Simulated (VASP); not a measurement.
# Core-hole spectrum of Ta2N, part 2 of 3

Wanted: the near-edge structure of Ta2N. The cell has space group P-3m1, a computed entry that need not be the common form of this compound. The start is a computed cell from the Materials Project.

VASP 6.6.1, plane waves and PAW; the level of theory is named at each step.

Still holding for the runs below: The k-mesh is coarse for a metal.

So far: The starting structure; Supercell without a hole.

### 3. K edge, Wyckoff site N a, full hole, excited electron kept

This step: supercell core-hole method, PBE, full hole, excited electron kept; plane waves and PAW (N, Ta_pv, N) (VASP 6.6.1).

One core electron of the first atom, a species of its own in POSCAR, is moved to the lowest empty state, so the cell stays neutral. NBANDS covers the range above the edge.

File INCAR:

```
SYSTEM = Ta2N
PREC = Accurate
ENCUT = 400
EDIFF = 1E-06
NELM = 100
ISMEAR = 0
SIGMA = 0.05
LREAL = .FALSE.
ALGO = Normal
GGA = PE
NBANDS = 152
LASPH = .TRUE.
LWAVE = .FALSE.
LCHARG = .FALSE.
KPAR = 2
ICORELEVEL = 2
CLNT = 1
CLN = 1
CLL = 0
CLZ = 1
CH_LSPEC = .TRUE.
CH_NEDOS = 1500
CH_SIGMA = 0.5
```

File POSCAR:

```
Ta2N
1.0
   -3.1128615060      0.0000000000     -4.8698410000
    3.1128615060      0.0000000000     -4.8698410000
    3.1128615060     -5.3916342852      0.0000000000
N Ta N
1 8 3
Direct
    0.5000000000      0.5000000000      0.5000000000
    0.2059778333      0.5393111666      0.1666666667
    0.7059778334      0.0393111667      0.1666666667
    0.2059778333      0.5393111666      0.6666666667
    0.7059778334      0.0393111667      0.6666666667
    0.7940221667      0.4606888333      0.3333333334
    0.2940221667      0.9606888334      0.3333333334
    0.7940221666      0.4606888334      0.8333333334
    0.2940221666      0.9606888334      0.8333333334
    0.0000000000      0.0000000000      0.5000000000
    0.5000000000      0.5000000000      0.0000000000
    0.0000000000      0.0000000000      0.0000000000
```

File KPOINTS:

```
Automatic mesh
0
Gamma
3 3 3
0 0 0
```

PAW data sets: N, Ta_pv and N (PBE family, release 64).

Command:

```console
mpirun -np 8 vasp_std
```

The log of the run:

```text
[banner, memory and clock lines left out]
running    8 mpi-ranks, on    1 nodes
 distrk:  each k-point on    4 cores,    2 groups
 distr:  one band on    1 cores,    4 groups

 POSCAR found type information on POSCAR N TaN
 POSCAR found :  3 types and      12 ions
|                                                                             |
|           W    W    AA    RRRRR   N    N  II  N    N   GGGG   !!!           |
|           W    W   A  A   R    R  NN   N  II  NN   N  G    G  !!!           |
|           W    W  A    A  R    R  N N  N  II  N N  N  G       !!!           |
|           W WW W  AAAAAA  RRRRR   N  N N  II  N  N N  G  GGG   !            |
|           WW  WW  A    A  R   R   N   NN  II  N   NN  G    G                |
|           W    W  A    A  R    R  N    N  II  N    N   GGGG   !!!           |
|                                                                             |
|     For optimal performance we recommend to set                             |
|       NCORE = 2 up to number-of-cores-per-socket                            |
|     NCORE specifies how many cores store one orbital (NPAR=cpu/NCORE).      |
|     This setting can greatly improve the performance of VASP for DFT.       |
|     The default, NCORE=1 might be grossly inefficient on modern             |
|     multi-core architectures or massively parallel machines. Do your        |
|     Unfortunately you need to use the default for GW and RPA                |
|     calculations (for HF NCORE is supported but not extensively tested      |
|     yet).                                                                   |
|                                                                             |

 LDA part: xc-table for (Slater+PW92), standard interpolation
 POSCAR, INCAR and KPOINTS ok, starting setup
 FFT: planning ... GRIDC
 FFT: planning ... GRID_SOFT
 FFT: planning ... GRID
 WAVECAR not read
 entering main loop
       N       E                     dE             d eps       ncg     rms          rms(c)
DAV:   1     0.958790325799E+03    0.95879E+03   -0.37716E+04  3040   0.623E+02
DAV:   2    -0.178645488903E+03   -0.11374E+04   -0.10516E+04  3136   0.246E+02
DAV:   3    -0.254411623636E+03   -0.75766E+02   -0.73358E+02  3608   0.665E+01
DAV:   4    -0.255056356601E+03   -0.64473E+00   -0.64332E+00  3376   0.610E+00
DAV:   5    -0.255058259569E+03   -0.19030E-02   -0.19029E-02  3376   0.350E-01    0.615E+01
DAV:   6    -0.228297922782E+03    0.26760E+02   -0.19869E+01  3392   0.175E+01    0.222E+01
DAV:   7    -0.227474943003E+03    0.82298E+00   -0.55320E+00  3232   0.595E+00    0.151E+01
DAV:   8    -0.227197899758E+03    0.27704E+00   -0.34434E-01  3336   0.217E+00    0.540E+00
DAV:   9    -0.227169741095E+03    0.28159E-01   -0.59244E-02  3320   0.104E+00    0.736E-01
DAV:  10    -0.227166126696E+03    0.36144E-02   -0.86366E-03  3320   0.592E-01    0.405E-01
DAV:  11    -0.227165106484E+03    0.10202E-02   -0.14528E-03  3320   0.214E-01    0.198E-01
DAV:  12    -0.227165130573E+03   -0.24089E-04   -0.57365E-04  3312   0.788E-02    0.413E-02
DAV:  13    -0.227165118608E+03    0.11965E-04   -0.20399E-05  3288   0.243E-02    0.252E-02
DAV:  14    -0.227165111680E+03    0.69278E-05   -0.38196E-06  3360   0.897E-03    0.102E-02
DAV:  15    -0.227165111413E+03    0.26669E-06   -0.63354E-07  2040   0.275E-03
   1 F= -.22716511E+03 E0= -.22715828E+03  d E =-.136616E-01
 Starting Core_Hole_Spec
 Ending Core_Hole_Spec
```

It took 25 s on 8 MPI ranks of AMD EPYC 9R45, shared host; peak memory 1.3 GiB.

OUTCAR, selected parts (step 3):

```text
 Found     10 irreducible k-points:

   k-points           NKPTS =     10   k-points in BZ     NKDIM =     10   number of bands    NBANDS=    152

   NELECT =     109.0000    total number of electrons

 the core state eigenenergies are
   1-  1s   -427.5462
   2-  1s -67331.2842  2s -11557.0407  2p -10124.2179  3s  -2638.5788  3p  -2212.6210
       3d  -1716.3538  4s   -528.6460  4p   -388.9641  4d   -210.3560  4f    -12.9958
       5s    -61.2052
   3-  1s -67331.1841  2s -11556.9467  2p -10124.1235  3s  -2638.4854  3p  -2212.5276
       3d  -1716.2606  4s   -528.5535  4p   -388.8718  4d   -210.2640  4f    -12.9045
       5s    -61.1158
   4-  1s -67331.2651  2s -11557.0210  2p -10124.1982  3s  -2638.5600  3p  -2212.6023
       3d  -1716.3348  4s   -528.6286  4p   -388.9469  4d   -210.3389  4f    -12.9794
       5s    -61.1917
   5-  1s -67331.2651  2s -11557.0210  2p -10124.1982  3s  -2638.5600  3p  -2212.6023
       3d  -1716.3348  4s   -528.6286  4p   -388.9469  4d   -210.3389  4f    -12.9794
       5s    -61.1917
   6-  1s -67331.2651  2s -11557.0210  2p -10124.1982  3s  -2638.5600  3p  -2212.6023
       3d  -1716.3348  4s   -528.6286  4p   -388.9469  4d   -210.3389  4f    -12.9794
       5s    -61.1917
   7-  1s -67331.2651  2s -11557.0210  2p -10124.1982  3s  -2638.5600  3p  -2212.6023
       3d  -1716.3348  4s   -528.6286  4p   -388.9469  4d   -210.3389  4f    -12.9794
       5s    -61.1917
   8-  1s -67331.2842  2s -11557.0407  2p -10124.2179  3s  -2638.5788  3p  -2212.6210
       3d  -1716.3538  4s   -528.6460  4p   -388.9641  4d   -210.3560  4f    -12.9958
       5s    -61.2052
   9-  1s -67331.1841  2s -11556.9467  2p -10124.1235  3s  -2638.4854  3p  -2212.5276
       3d  -1716.2606  4s   -528.5535  4p   -388.8718  4d   -210.2640  4f    -12.9045
       5s    -61.1158
  10-  1s   -371.1678
  11-  1s   -371.2222
  12-  1s   -371.2222

 E-fermi :   7.6251

 k-point     1 :       0.0000    0.0000    0.0000
  band No.  band energies     occupation
    ...
     52       6.8067      2.00000
     53       7.0662      2.00000
     54       7.2372      2.00000
     55       7.2395      2.00000
     56       7.5559      1.94969
     57       7.7401      0.00114
     58       7.7459      0.00063
     59       8.1972      0.00000
     60       8.2035      0.00000
     61       8.4744      0.00000
    ...

 k-point     2 :       0.3333   -0.0000   -0.0000
  band No.  band energies     occupation
    ...
     50       5.5512      2.00000
     51       5.8971      2.00000
     52       6.2578      2.00000
     53       6.6496      2.00000
     54       7.4269      2.00000
     55       7.7471      0.00056
     56       8.1035      0.00000
     57       8.1641      0.00000
     58       8.4987      0.00000
     59       8.7666      0.00000
    ...

  Total       -2.5150779     -2.8499038     -0.0769889      0.0000000     -0.3952836      0.0000000
  in kB      -24.6511409    -27.9328839     -0.7545943      0.0000000     -3.8743100      0.0000000
  external PRESSURE =     -17.7795397 kB  Pullay stress =       0.0000000 kB

 POSITION                                       TOTAL-FORCE (eV/Angst)
 -----------------------------------------------------------------------------------
      1.55643     -2.69582     -4.86984        -0.000000      0.000000      0.000000
      1.55643     -0.89861     -3.62944        -0.000000      0.993882      0.849285
     -1.55643     -0.89861     -3.62944        -0.000000      0.224734     -0.216862
      3.11286     -3.59442     -3.62944         0.859659     -0.397428      0.662091
      0.00000     -3.59442     -3.62944        -0.859659     -0.397428      0.662091
     -0.00000     -1.79721     -6.11024        -0.859659      0.397428     -0.662091
      3.11286     -1.79721     -6.11024         0.859659      0.397428     -0.662091
      1.55643     -4.49303     -6.11024        -0.000000     -0.993882     -0.849285
      4.66929     -4.49303     -6.11024        -0.000000     -0.224734      0.216862
      1.55643     -2.69582      0.00000        -0.000000      0.000000      0.000000
      0.00000      0.00000     -4.86984        -0.000000      0.000000      0.000000
      0.00000      0.00000      0.00000        -0.000000      0.000000      0.000000
 -----------------------------------------------------------------------------------
    total drift:                               -0.000000      0.000001      0.000000

  FREE ENERGIE OF THE ION-ELECTRON SYSTEM (eV)
  ---------------------------------------------------
  free  energy   TOTEN  =      -227.1651114134 eV

  energy  without entropy=     -227.1514498205  energy(sigma->0) =     -227.15828062

[... 8 parts as in an earlier step ...]

[... 4 further parts left out ...]
```

This run has no spin polarisation.

This step gave:

```
free energy (TOTEN)     : -227.1651 eV
energy at zero smearing : -227.1583 eV
Fermi energy            : 7.625 eV
pressure                : -1.778 GPa
```

The imaginary dielectric function times 10^5 has structure finer than the step of the table below, so its rows give means over 2.5 eV, whole bins alone (the curve runs from 388 to 433 eV). Peaks (eV: height): xx 393.19: 68.8, 397.22: 46.6, 402.34: 31.4, 405.20: 24.5, 419.07: 22.3; yy 393.04: 66.2, 396.99: 54.0, 402.10: 36.1, 405.20: 33.2, 417.29: 22.6; zz 394.28: 71.7, 401.17: 35.6, 407.60: 21.3, 414.11: 25.0.

Smoothed further by a Gaussian, to a width of roughly 1 to 1.2 eV in all; heights scale with one over the cell volume; the energy axis is the program's own, and the fall at its high end is where NBANDS ends. Imaginary dielectric function times 10^5 against photon energy; means over each step:

| photon energy (eV) | xx | yy | zz |
| --- | --- | --- | --- |
| 390.0 | 0.0904 | 0.173 | 0.136 |
| 392.5 | 39.1 | 40.7 | 30.4 |
| 395.0 | 43.2 | 41.8 | 55.5 |
| 397.5 | 41.6 | 44.0 | 26.1 |
| 400.0 | 21.7 | 20.2 | 32.5 |
| 402.5 | 26.9 | 27.3 | 25.3 |
| 405.0 | 20.8 | 22.1 | 11.6 |
| 407.5 | 14.0 | 13.1 | 17.5 |
| 410.0 | 11.3 | 11.3 | 14.9 |
| 412.5 | 9.68 | 9.41 | 13.5 |
| 415.0 | 12.2 | 11.7 | 20.3 |
| 417.5 | 16.7 | 18.5 | 16.5 |
| 420.0 | 12.5 | 12.8 | 6.24 |
| 422.5 | 0.166 | 0.126 | 0.0801 |
| 425.0 | 0 | 0 | 0 |

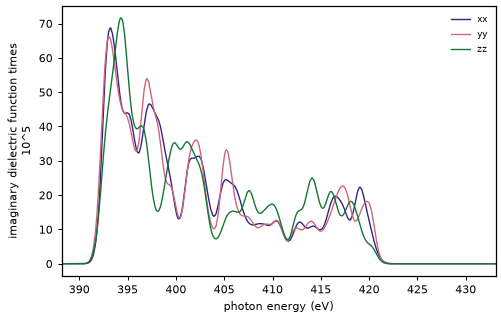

Imaginary dielectric function times 10^5 against photon energy.

The smoothed xx curve reaches a tenth of its top at about 392 eV.

### 4. K edge, Wyckoff site N a, no hole

This step: supercell core-hole method, PBE, no hole; plane waves and PAW (N, Ta_pv, N) (VASP 6.6.1).

With CLZ = 0 the final states feel no hole, which shows what the hole does. NBANDS covers the range above the edge.

INCAR, as its differences from that of step 3:

```diff
@@ -19,3 +19,3 @@
 CLL = 0
-CLZ = 1
+CLZ = 0
 CH_LSPEC = .TRUE.
```

POSCAR is that of step 3.

KPOINTS is that of step 3.

Command:

```console
mpirun -np 8 vasp_std
```

The log of the run:

```text
[banner, memory and clock lines left out]
running    8 mpi-ranks, on    1 nodes
 distrk:  each k-point on    4 cores,    2 groups
 distr:  one band on    1 cores,    4 groups

 POSCAR found type information on POSCAR N TaN
 POSCAR found :  3 types and      12 ions
 [... a notice as in an earlier step ...]

 LDA part: xc-table for (Slater+PW92), standard interpolation
 POSCAR, INCAR and KPOINTS ok, starting setup
 FFT: planning ... GRIDC
 FFT: planning ... GRID_SOFT
 FFT: planning ... GRID
 WAVECAR not read
 entering main loop
       N       E                     dE             d eps       ncg     rms          rms(c)
DAV:   1     0.104014420884E+04    0.10401E+04   -0.37351E+04  3040   0.620E+02
DAV:   2    -0.777850492715E+02   -0.11179E+04   -0.10337E+04  3112   0.242E+02
DAV:   3    -0.150011119111E+03   -0.72226E+02   -0.69894E+02  3616   0.646E+01
DAV:   4    -0.150610813852E+03   -0.59969E+00   -0.59820E+00  3384   0.581E+00
DAV:   5    -0.150612338632E+03   -0.15248E-02   -0.15247E-02  3368   0.320E-01    0.527E+01
DAV:   6    -0.138975403748E+03    0.11637E+02   -0.68095E+00  3536   0.128E+01    0.229E+01
DAV:   7    -0.137881297875E+03    0.10941E+01   -0.22466E+00  3224   0.470E+00    0.140E+01
DAV:   8    -0.137583200834E+03    0.29810E+00   -0.46989E-01  3304   0.230E+00    0.736E-01
DAV:   9    -0.137573530043E+03    0.96708E-02   -0.29845E-02  3296   0.547E-01    0.723E-01
DAV:  10    -0.137572672522E+03    0.85752E-03   -0.29042E-03  3424   0.167E-01    0.305E-01
DAV:  11    -0.137572380035E+03    0.29249E-03   -0.23105E-04  3360   0.576E-02    0.369E-02
DAV:  12    -0.137572397537E+03   -0.17502E-04   -0.28650E-05  3272   0.146E-02    0.224E-02
DAV:  13    -0.137572392339E+03    0.51983E-05   -0.12754E-06  2680   0.564E-03    0.113E-02
DAV:  14    -0.137572389683E+03    0.26561E-05   -0.23479E-07  1752   0.248E-03    0.384E-03
DAV:  15    -0.137572388824E+03    0.85848E-06   -0.87376E-08  1760   0.939E-04
   1 F= -.13757239E+03 E0= -.13757067E+03  d E =-.344642E-02
 Starting Core_Hole_Spec
 Ending Core_Hole_Spec
```

Run time: 22 s. Hardware: 8 MPI ranks; peak memory 1.3 GiB.

(Continued in part 3 of 3.)

[Lines on the potential files, build, host, timing and source positions are cut from VASP's logs without a mark.]

[Logs are printed without paths, hosts, clocks, repeated set-up lines and the standing remarks that a program may print on its own settings, such as how far it seeks lower states.]

[Hosts, paths, dates, database ids (printed as entryN), source tags and the programs' standing remarks are cut or masked in the printed files.]
